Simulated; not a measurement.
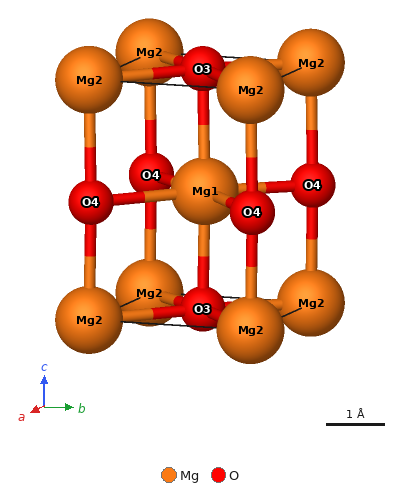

Figure 1. The input geometry (ball-and-stick view of the cell of the calculation, seen slightly off an axis; atoms are numbered from 1 in the order of the input). An atom can appear more than once, as a periodic image. Near neighbours in the periodic cell (some may lie outside the picture): Mg has 6 O at 2.05 to 2.17 Å; O has 6 Mg at 2.05 to 2.17 Å.

**Geometry relaxation, with input and output: MgO**

- system: MgO (4 atoms in the cell)
- method: DFT PBEsol, scalar-relativistic, plane waves, PAW, no spin polarisation

The structure derives from an entry of the Crystallography Open Database. It belongs to a series of runs on one base structure; here: a zone-boundary wave of random shape, sigma 0.05 A; relaxed back. Figures and captions count atoms from 1; the log counts them from 0 in places.

### The input
```yaml
crystal:
  lattice:
    - [0.0, -2.1071057202, -2.1071057202]
    - [0.0, 2.1071057202, -2.1071057202]
    - [4.2142114403, 0.0, 0.0]
  atoms:
    - { symbol: Mg, position: [0.4992023415, 0.5144743718, 0.5009357255] }
    - { symbol: Mg, position: [0.0007976585, -0.0144743718, -0.0009357255] }
    - { symbol: O, position: [0.4831077934, 0.4963838085, 0.0079081982] }
    - { symbol: O, position: [0.0168922066, 0.0036161915, 0.4920918018] }
basis:
  ecutwfc: 420
kpoints:
  mp_grid: { grid: [8, 8, 6] }
hamiltonian:
  xc: pbesol
scf:
  occupations: { method: gaussian, width: 0.05 }
output:
  forces: true
  stress: true
  eigenvalues: true
relax:
  adjacent_minimum: "off"
  f_tol: 0.01
  max_steps: 80
```

Command:
```bash
dft run input.yaml --threads 2 --pin off --max-ram 5120MiB --backend cpu --events-out ev --progress --plain --runs-dir out
```

### Log
```
Warning: output.stress: scf.convergence.dr2_threshold = 1e-7 eV (the SCF's general default) is looser than the 4e-10 eV advised for a printed stress (1e-10 eV for each atom of the cell: 4). What an SCF threshold leaves in a stress goes as its square root, and in the free energy as the threshold itself, and one threshold admits the most on a small cell: of the crystals measured, under no hybrid functional and no lock of the moments, on runs that ended without the residual-converged pass, on stresses that held no estimate of that error, the worst erred by over 100 MPa in a component at 1e-7 eV an atom and by under 5 at 1e-10. Every solve of this run answers to scf.convergence.dr2_threshold, and the tensor of one is reported: a single SCF on the reported geometry and on this run's grids (its basis.xc_grid and basis.ecutrho_ratio typed), with scf.convergence.dr2_threshold at 4e-10 eV or tighter, prints it and tightens no other solve. Else set scf.convergence.dr2_threshold to 4e-10 eV or tighter. The threshold is an SCF's pass mark: one that does not reach it within its budget of iterations ends unconverged, or closes short of it on a stop that the run arms, and scf.convergence.dr2_threshold's page says what that costs each kind of run
Engine: dft, aarch64-unknown-linux-gnu
Pseudopotentials: kind: paw
Pseudopotential: Mg, paw, valence charge 10, recommended cutoff 420 eV (normal), Mg.paw
Pseudopotential: O, paw, valence charge 6, recommended cutoff 420 eV (normal), O.paw
Functional definition: PBEsol
  exchange = pbesol_x
  correlation = pbesol_c
Crystal: 4 atoms, lattice volume = 37.421 Å³
Basis set: ecut = 420 eV, 699 PW (Γ), exchange–correlation on 40×40×60 points (8 copies of the dense FFT grid, shifted against one another)
Bands: 20, of which v1, the nominal top of the filled ones, is band 16 counted from 1 (15 counted from 0)
Symmetry: 2 space group operations
Space group: P-1 (ITA 2), of the structure as read, at distance tolerance 3.3e-5 Å
k-points: 196 of 384
Non-local potential: Mg, projectors of the file, l = 0: 3, l = 1: 2, l = 2: 1
Non-local potential: O, projectors of the file, l = 0: 2, l = 1: 2, l = 2: 1
PAW form: soft (Blöchl's): semilocal exchange-correlation on the pseudo side does not see the compensation charge
PAW frozen core: Mg, regenerated for the run's functional, and the local potential with it (the file was generated under x = pbe(κ = 0.804, μ = 0.2195149727645171), c = pbe(β = 0.06672455060314922))
PAW frozen core: O, regenerated for the run's functional, and the local potential with it (the file was generated under x = pbe(κ = 0.804, μ = 0.2195149727645171), c = pbe(β = 0.06672455060314922))
PAW one-centre angular grid: Mg, 110 points (default); XC on 64 Gauss nodes
PAW one-centre angular grid: O, 110 points (default); XC on 64 Gauss nodes
Initial density: superposition of atomic densities (neutral atoms: chi_scale 0, normalization atom), corrected by the library's trained network
Initial wavefunctions: pseudopotential atomic-orbital guess
Functional: x = pbesol(κ = 0.804, μ = 0.12345679012345678), c = pbesol(β = 0.046)
SCF iter   1: F=—  HF=-4951.701576 eV  |F-HF|=—  |Δ(HF+E_count)|=         —  Δρ=1.47e-2  dr2=6.41e-2  ethr=1.77e-3  ⟨swp⟩=5.6  Hψ=17710  notcnv=0
preconditioner: auto → none  [insulator: Δε(μ)=4.451 eV  Ē_g=15.631 eV  σ=0.050 eV  W_gap=1.00  n_scr=14 (ndim 8)  ℏωp=24.3 eV  f_vac=0.000  D(μ)=0.00/eV (n_scr^D=0)  ε∞_Penn≈3.4]
SCF iter   2: F=—  HF=-4951.683034 eV  |F-HF|=—  |Δ(HF+E_count)|=   1.85e-2  Δρ=2.63e-3  dr2=2.47e-3  ethr=2.00e-4  ⟨swp⟩=2.1  Hψ=6952  notcnv=0
SCF iter   3: F=—  HF=-4951.682279 eV  |F-HF|=—  |Δ(HF+E_count)|=   7.55e-4  Δρ=6.64e-4  dr2=8.24e-5  ethr=7.70e-6  ⟨swp⟩=2.1  Hψ=5519  notcnv=0
SCF iter   4: F=—  HF=-4951.682274 eV  |F-HF|=—  |Δ(HF+E_count)|=   4.89e-6  Δρ=1.18e-4  dr2=2.63e-6  ethr=2.57e-7  ⟨swp⟩=2.1  Hψ=6334  notcnv=0
iter 5 did not close the SCF: its close was put off for the readings that it lacked (scf_convergence_deferred on its scf_iter line)
SCF iter   5: F=-4951.682273 eV  HF=-4951.682273 eV  |F-HF|=2.29e-8  |Δ(HF+E_count)|=   1.08e-6  Δρ=1.71e-5  dr2=3.71e-8  ethr=8.21e-9  ⟨swp⟩=2.7  Hψ=6868  notcnv=0
SCF iter   6: F=-4951.682273 eV  HF=-4951.682273 eV  |F-HF|=2.64e-9  |Δ(HF+E_count)|=   4.02e-9  Δρ=2.73e-6  dr2=4.19e-9  ethr=1.16e-10  ⟨swp⟩=1.5  Hψ=11927  notcnv=0
SCF 1 converged in 6 iterations: F = -4951.682273 eV  dr2 = 4.19e-9
  greatest PAW one-centre occupation: 1.000 electrons in one spin orbital (limit 2), on the Mg atom at site 1 (counted from 0), in its partial waves of l = 0
relax step   1: F+E_penalty+E_count = -4951.68227256 eV  Δ(F+E_penalty+E_count) = +0.000e0 eV  max|allowed force component| = 5.613e-1 eV/Å  Δτ_max = 0.0000 Å  (6 SCF iters, dr2 threshold 2.50e-6 eV, accepted)
Initial density: handed on by an earlier stage of this run
Initial wavefunctions: those handed on with the density
iter 1 solved again at ethr=2.06e-5 eV; its pass at ethr=3.10e-3 eV (dr2=6.59e-3 eV) is discarded
SCF iter   1: F=—  HF=-4951.725526 eV  |F-HF|=—  |Δ(HF+E_count)|=         —  Δρ=6.52e-3  dr2=6.53e-3  ethr=2.06e-5  ⟨swp⟩=1.2  Hψ=16635  notcnv=0
preconditioner: auto → none  [insulator: Δε(μ)=4.617 eV  Ē_g=15.757 eV  σ=0.050 eV  W_gap=1.00  n_scr=14 (ndim 8)  ℏωp=24.3 eV  f_vac=0.000  D(μ)=0.00/eV (n_scr^D=0)  ε∞_Penn≈3.4]
SCF iter   2: F=—  HF=-4951.724400 eV  |F-HF|=—  |Δ(HF+E_count)|=   1.13e-3  Δρ=2.98e-3  dr2=1.12e-3  ethr=2.04e-5  ⟨swp⟩=2.5  Hψ=6565  notcnv=0
SCF iter   3: F=—  HF=-4951.724553 eV  |F-HF|=—  |Δ(HF+E_count)|=   1.52e-4  Δρ=5.03e-4  dr2=4.55e-5  ethr=3.50e-6  ⟨swp⟩=2.1  Hψ=6915  notcnv=0
SCF iter   4: F=—  HF=-4951.724560 eV  |F-HF|=—  |Δ(HF+E_count)|=   7.71e-6  Δρ=1.02e-4  dr2=1.13e-6  ethr=1.42e-7  ⟨swp⟩=2.9  Hψ=6320  notcnv=0
iter 5 did not close the SCF: its close was put off for the readings that it lacked (scf_convergence_deferred on its scf_iter line)
SCF iter   5: F=-4951.724561 eV  HF=-4951.724561 eV  |F-HF|=2.91e-8  |Δ(HF+E_count)|=   9.49e-7  Δρ=1.99e-5  dr2=3.52e-8  ethr=3.53e-9  ⟨swp⟩=2.8  Hψ=6497  notcnv=0
SCF iter   6: F=-4951.724561 eV  HF=-4951.724561 eV  |F-HF|=3.05e-10  |Δ(HF+E_count)|=   3.35e-8  Δρ=1.65e-6  dr2=2.04e-10  ethr=1.10e-10  ⟨swp⟩=1.3  Hψ=11424  notcnv=0
SCF 2 converged in 6 iterations: F = -4951.724561 eV  dr2 = 2.04e-10
relax step   2: F+E_penalty+E_count = -4951.72456139 eV  Δ(F+E_penalty+E_count) = -4.229e-2 eV  max|allowed force component| = 3.075e-1 eV/Å  Δτ_max = 0.0436 Å  (6 SCF iters, dr2 threshold 1.97e-5 eV, accepted)
SCF iter   1: F=—  HF=-4951.747363 eV  |F-HF|=—  |Δ(HF+E_count)|=         —  Δρ=5.42e-3  dr2=1.17e-2  ethr=9.70e-5  ⟨swp⟩=4.3  Hψ=11967  notcnv=0
preconditioner: auto → none  [insulator: Δε(μ)=4.615 eV  Ē_g=15.761 eV  σ=0.050 eV  W_gap=1.00  n_scr=14 (ndim 8)  ℏωp=24.3 eV  f_vac=0.000  D(μ)=0.00/eV (n_scr^D=0)  ε∞_Penn≈3.4]
SCF iter   2: F=—  HF=-4951.743090 eV  |F-HF|=—  |Δ(HF+E_count)|=   4.27e-3  Δρ=2.16e-3  dr2=9.43e-4  ethr=3.66e-5  ⟨swp⟩=2.8  Hψ=8593  notcnv=0
SCF iter   3: F=—  HF=-4951.742756 eV  |F-HF|=—  |Δ(HF+E_count)|=   3.34e-4  Δρ=5.73e-4  dr2=3.35e-5  ethr=2.95e-6  ⟨swp⟩=2.0  Hψ=6347  notcnv=0
SCF iter   4: F=—  HF=-4951.742788 eV  |F-HF|=—  |Δ(HF+E_count)|=   3.15e-5  Δρ=1.57e-4  dr2=1.74e-6  ethr=1.05e-7  ⟨swp⟩=2.0  Hψ=6457  notcnv=0
iter 5 did not close the SCF: its close was put off for the readings that it lacked (scf_convergence_deferred on its scf_iter line)
SCF iter   5: F=-4951.742792 eV  HF=-4951.742792 eV  |F-HF|=6.37e-8  |Δ(HF+E_count)|=   4.28e-6  Δρ=2.17e-5  dr2=4.22e-8  ethr=5.44e-9  ⟨swp⟩=2.0  Hψ=6542  notcnv=0
SCF iter   6: F=-4951.742792 eV  HF=-4951.742792 eV  |F-HF|=2.26e-10  |Δ(HF+E_count)|=   6.87e-8  Δρ=1.72e-6  dr2=5.29e-10  ethr=1.32e-10  ⟨swp⟩=1.8  Hψ=11572  notcnv=0
SCF 3 converged in 6 iterations: F = -4951.742792 eV  dr2 = 5.29e-10
relax step   3: F+E_penalty+E_count = -4951.74279227 eV  Δ(F+E_penalty+E_count) = -1.823e-2 eV  max|allowed force component| = 3.134e-3 eV/Å  Δτ_max = 0.0299 Å  (6 SCF iters, dr2 threshold 5.91e-6 eV, accepted)
iter 1 solved again at ethr=1.61e-11 eV; its pass at ethr=3.10e-3 eV (dr2=5.16e-9 eV) is discarded
SCF iter   1: F=—  HF=-4951.743020 eV  |F-HF|=—  |Δ(HF+E_count)|=         —  Δρ=7.83e-6  dr2=4.88e-9  ethr=1.61e-11  ⟨swp⟩=2.0  Hψ=15630  notcnv=0
preconditioner: auto → none  [insulator: Δε(μ)=4.619 eV  Ē_g=15.763 eV  σ=0.050 eV  W_gap=1.00  n_scr=14 (ndim 8)  ℏωp=24.3 eV  f_vac=0.000  D(μ)=0.00/eV (n_scr^D=0)  ε∞_Penn≈3.4]
SCF iter   2: F=—  HF=-4951.742792 eV  |F-HF|=—  |Δ(HF+E_count)|=   2.28e-4  Δρ=4.30e-6  dr2=1.59e-9  ethr=1.52e-11  ⟨swp⟩=2.0  Hψ=16829  notcnv=0
iter 3 did not close the SCF: its close was put off for the readings that it lacked (scf_convergence_deferred on its scf_iter line)
SCF iter   3: F=-4951.742792 eV  HF=-4951.742792 eV  |F-HF|=8.13e-10  |Δ(HF+E_count)|=  8.02e-10  Δρ=2.77e-6  dr2=6.27e-10  ethr=4.97e-12  ⟨swp⟩=2.5  Hψ=5927  notcnv=0
iter 4 did not close the SCF: its close was put off for the readings that it lacked (scf_convergence_deferred on its scf_iter line)
SCF iter   4: F=-4951.742792 eV  HF=-4951.742792 eV  |F-HF|=7.00e-11  |Δ(HF+E_count)|=  8.96e-10  Δρ=7.10e-7  dr2=3.90e-11  ethr=1.96e-12  ⟨swp⟩=2.1  Hψ=6656  notcnv=0
iter 5 did not close the SCF: its close was put off for the readings that it lacked (scf_convergence_deferred on its scf_iter line)
SCF iter   5: F=-4951.742792 eV  HF=-4951.742792 eV  |F-HF|=9.09e-13  |Δ(HF+E_count)|=  7.64e-11  Δρ=1.39e-7  dr2=1.45e-12  ethr=1.00e-12  ⟨swp⟩=1.0  Hψ=3920  notcnv=0
SCF iter   6: F=-4951.742792 eV  HF=-4951.742792 eV  |F-HF|=0.00e0  |Δ(HF+E_count)|=  1.82e-12  Δρ=7.95e-8  dr2=4.82e-13  ethr=1.00e-12  ⟨swp⟩=1.0  Hψ=8624  notcnv=0
SCF 4 converged in 6 iterations: F = -4951.742792 eV  dr2 = 4.82e-13
relax step   4: F+E_penalty+E_count = -4951.74279227 eV  Δ(F+E_penalty+E_count) = -1.446e-10 eV  max|allowed force component| = 3.123e-3 eV/Å  Δτ_max = 0.0000 Å  (6 SCF iters, accepted)
```

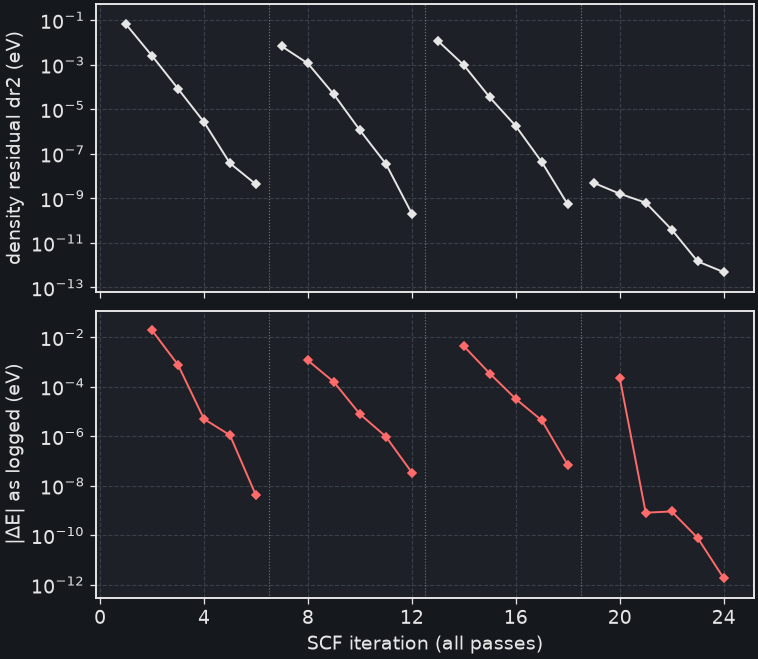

Figure 2. Convergence of the self-consistent field: density residual dr2 and size of the energy change against the SCF iteration. The dotted lines part the SCF passes of the relaxation: geometry steps, rejected trials and re-solves on a re-selected basis. The passes take 6, 6, 6 and 6 iterations.

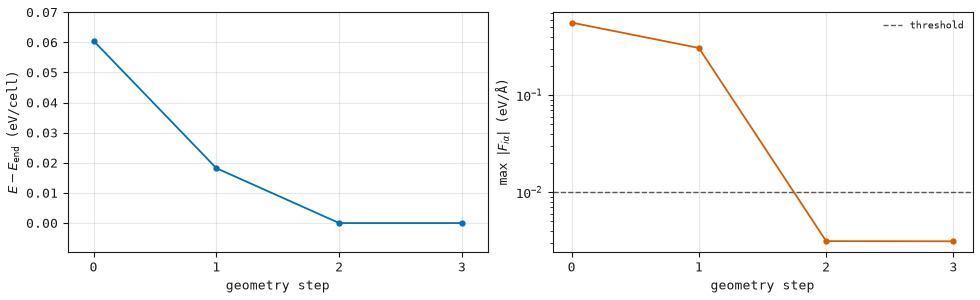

Figure 3. Progress of the relaxation, step by step (the first geometry is step 0 here and step 1 in the log).

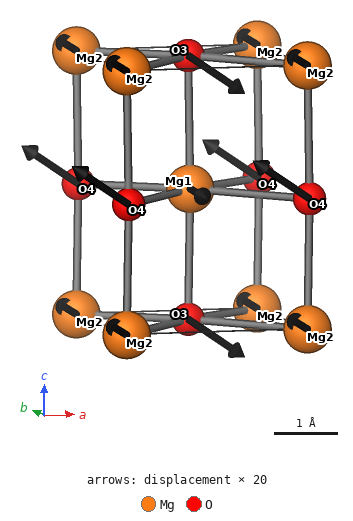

Figure 4. The starting structure with the displacements as black arrows, magnified 20 times (ball-and-stick view of the cell of the calculation, seen slightly off an axis). The largest moves, 0.061 Å, are those of O3 and O4. By element the largest moves are O 0.061 Å, Mg 0.043 Å. The cell stays as it was. Distances before and after: Mg1–O4 2.168 → 2.107 Å, Mg1–O3 2.138 → 2.107 Å. Among the angles that change: Mg1–O3–Mg1 176.1° → 180.0°, O3–Mg1–O3 176.1° → 180.0°, O3–Mg1–O4 87.0° → 90.0°. The space group (tolerance 0.01 Å) goes from P-1 (No. 2) to Fm-3m (No. 225). After 3 geometry steps the energy has fallen by 60.5 meV per cell of the calculation. The largest force component goes from 0.56 to 0.0031 eV/Å. (Atoms are counted from 1 in the order of the input.)

```
SCF converged after 6 iterations
Free energy (F): -4951.742792 eV
Harris-Foulkes:  -4951.742792 eV  (|F-HF|=0.00e0)
Internal energy: -4951.742792 eV  (E = F + TS)
E sigma→0 (E₀):  -4951.742792 eV
Fermi energy:    10.304514 eV
--- Per-component energies (eV) ---
  E_band       = -584.865817
  E_kinetic    = 509.880439
  E_local      = -3203.879796  (includes V_loc(G=0)·N_el)
  E_nonlocal   = 287.490052
  E_hartree    = 1105.969787
  E_xc         = -207.799189
  E_vxc        = -267.751793  (∫ρ·V_xc dr)
  E_paw        = -866.179430  (= ΣΔE_a)
  E_vpaw       = -122.549344  (= ΣTr[D̂ρ^β])
  E_aug_tail   = 0.005031  (compensation charges beyond the density's cutoff)
  E_ewald      = -2577.417986
  E_core_change = 0.188300  (= ΣΔE_core)
  E_smearing   = -0.000000  (= −TS)
  E_closure    = 0.000000  (closes the sum)
  Σ components = -4951.742792   (vs F -4951.742792, Δ=0.00e0)
--- Forces (eV/Å), atoms counted from 1 ---
  atom   1  Mg    -0.00312328    -0.00244036    -0.00047909
  atom   2  Mg     0.00312328     0.00244036     0.00047909
  atom   3  O      0.00165404    -0.00217429    -0.00210605
  atom   4  O     -0.00165404     0.00217429     0.00210605
  max |Σ_I F_I| component: 0.00e0 eV/Å
--- Stress (GPa, compression-positive) ---
       -0.006521       0.000001      -0.000003
        0.000001      -0.011268      -0.000005
       -0.000003      -0.000005      -0.011305
  P = ⅓ Tr σ = -0.0097 GPa (-0.097 kbar)
--- Band table (eV; the first three rows and the last of 196) ---
  k-point 0: bands = ["-63.8643", "-63.8524", "-30.8543", "-30.8086", "-30.8086", "-30.7789", "-30.7789", "-30.7789", "-9.1921", "-7.6238", "3.8874", "6.6397", "6.6397", "7.9946", "7.9946", "7.9946", "12.6138", "16.9489", "17.8503", "20.9461"]
  k-point 1: bands = ["-63.8635", "-63.8532", "-30.8498", "-30.8066", "-30.8066", "-30.7846", "-30.7809", "-30.7809", "-9.0894", "-7.7301", "4.0456", "6.7160", "6.7160", "7.4595", "7.8855", "7.8855", "13.2229", "17.1773", "17.7766", "21.0166"]
  k-point 2: bands = ["-63.8613", "-63.8554", "-30.8373", "-30.8011", "-30.8011", "-30.7996", "-30.7863", "-30.7863", "-8.8066", "-8.0207", "4.5293", "6.3866", "6.9335", "6.9335", "7.6044", "7.6044", "14.5281", "17.1757", "17.8603", "20.5372"]
  k-point 195: bands = ["-63.8524", "-63.8524", "-30.8314", "-30.8314", "-30.8313", "-30.8313", "-30.8106", "-30.8106", "-7.5577", "-7.5577", "5.0170", "5.0170", "5.0181", "5.0181", "6.2069", "6.2069", "19.4918", "19.4918", "19.4921", "19.4921"]
--- Relaxed structure (4 steps of the walk, 4 accepted, 0 SCFs on fresh bases) ---
  F+E_penalty+E_count = -4951.74279227 eV   max|allowed force component| = 3.123e-3 eV/Å
  atoms:
    - { symbol: Mg, position: [0.49995109391066084, 0.5000574673704119, 0.5000487808969792] }
    - { symbol: Mg, position: [4.890608933911647e-5, -5.746737041193026e-5, -4.878089697938707e-5] }
    - { symbol: O, position: [0.4999140024005578, 0.49998458202068247, -2.4661414799867065e-5] }
    - { symbol: O, position: [8.599759944211483e-5, 1.5417979317504096e-5, 0.5000246614148] }
```

### Trajectory as extended XYZ (Å, eV, eV/Å), 4 frames, from step=1 to step=4
```
4
Lattice="0.0000 -2.1071 -2.1071 0.0000 2.1071 -2.1071 4.2142 0.0000 0.0000" Properties=species:S:1:pos:R:3:forces:R:3 step=1 energy=-4951.68227
Mg    2.1110    0.0322   -2.1359   -0.0750  -0.3768   0.1273
Mg   -0.0039   -0.0322    0.0288    0.0750   0.3768  -0.1273
O     0.0333    0.0280   -2.0639   -0.5613  -0.3864  -0.3495
O     2.0738   -0.0280   -0.0432    0.5613   0.3864   0.3495
4
Lattice="0.0000 -2.1071 -2.1071 0.0000 2.1071 -2.1071 4.2142 0.0000 0.0000" Properties=species:S:1:pos:R:3:forces:R:3 step=2 energy=-4951.72456
Mg    2.0944    0.0272   -2.1074    0.1929  -0.3075  -0.0267
Mg    0.0127   -0.0272    0.0003   -0.1929   0.3075   0.0267
O     0.0062    0.0204   -2.0972   -0.0991  -0.2911  -0.0984
O     2.1009   -0.0204   -0.0099    0.0991   0.2911   0.0984
4
Lattice="0.0000 -2.1071 -2.1071 0.0000 2.1071 -2.1071 4.2142 0.0000 0.0000" Properties=species:S:1:pos:R:3:forces:R:3 step=3 energy=-4951.74279
Mg    2.1073    0.0002   -2.1071   -0.0031  -0.0024  -0.0005
Mg   -0.0002   -0.0002    0.0000    0.0031   0.0024   0.0005
O    -0.0001    0.0001   -2.1069    0.0017  -0.0022  -0.0021
O     2.1072   -0.0001   -0.0002   -0.0017   0.0022   0.0021
4
Lattice="0.0000 -2.1071 -2.1071 0.0000 2.1071 -2.1071 4.2142 0.0000 0.0000" Properties=species:S:1:pos:R:3:forces:R:3 step=4 energy=-4951.74279
Mg    2.1073    0.0002   -2.1071   -0.0031  -0.0024  -0.0005
Mg   -0.0002   -0.0002    0.0000    0.0031   0.0024   0.0005
O    -0.0001    0.0001   -2.1069    0.0017  -0.0022  -0.0021
O     2.1072   -0.0001   -0.0002   -0.0017   0.0022   0.0021
```

### Results in brief

```json
{"quantity": "outcome", "value": "converged"}
{"quantity": "space group (tolerance 0.01 Å)", "value": "P-1 (2) → Fm-3m (225)"}
{"quantity": "electrons treated", "value": "32"}
{"quantity": "free energy", "value": "−4951.7428 eV"}
{"quantity": "Fermi energy", "value": "10.305 eV"}
{"quantity": "gap on the k-point mesh", "value": "4.62 eV"}
{"quantity": "pressure", "value": "−0.01 GPa"}
{"quantity": "final volume", "value": "37.42 Å³"}
{"quantity": "largest force (length of the vector) at the end", "value": "0.004 eV/Å"}
{"quantity": "final cell", "value": "a = 2.980 Å, b = 2.980 Å, c = 4.214 Å, α = 90.00°, β = 90.00°, γ = 90.00°"}
{"quantity": "hardware", "value": "2 threads of Arm Neoverse V1, 24 GiB of memory available, shared host"}
{"quantity": "wall time", "value": "16 s (CPU time 31 s)"}
{"quantity": "peak memory", "value": "0.39 GiB"}
```

The program warns: the SCF threshold is looser than advised for the printed stress.
